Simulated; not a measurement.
# Atoms in SnSb

SnSb, orthorhombic, space group Pmm2 (No. 25); a = 4.435 Å, b = 8.437 Å and c = 7.434 Å. This is the relaxed structure, by PBEsol.

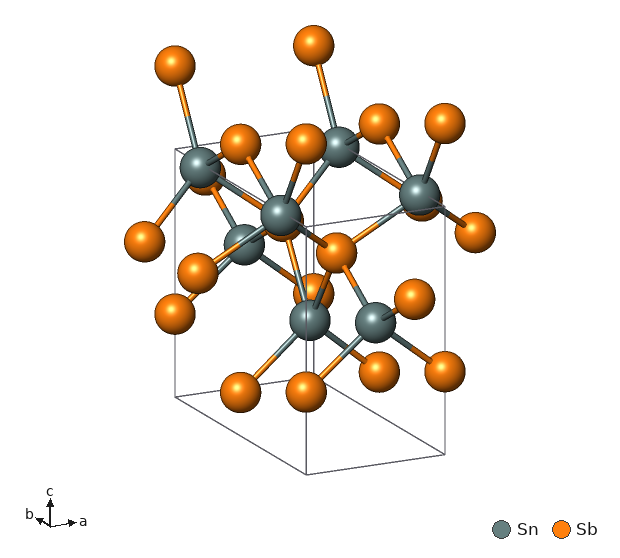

The frame is the conventional cell. Atoms beyond the cell are drawn where they complete the neighbours of those inside.

Of the 4 Sn atoms in the cell, 3 have four Sb neighbours, 2.89–3.06 Å away. The other 1 has four Sb neighbours, 2.84–2.87 Å away, at the corners of a distorted tetrahedron. Each Sb is bound to four Sn. The bonds link all atoms into one three-dimensional net.

The conventional cell holds 4 formula units in 278.2 Å³, which makes a density of 5.74 g/cm³. Whether SnSb takes this structure at room conditions isn't tested here.

The run (cell relaxation, PBEsol, SnSb, 8 atoms, k-mesh 8×4×6, cutoff 420 eV) took 2.2 min on 4 threads of Arm Neoverse V1, shared host.
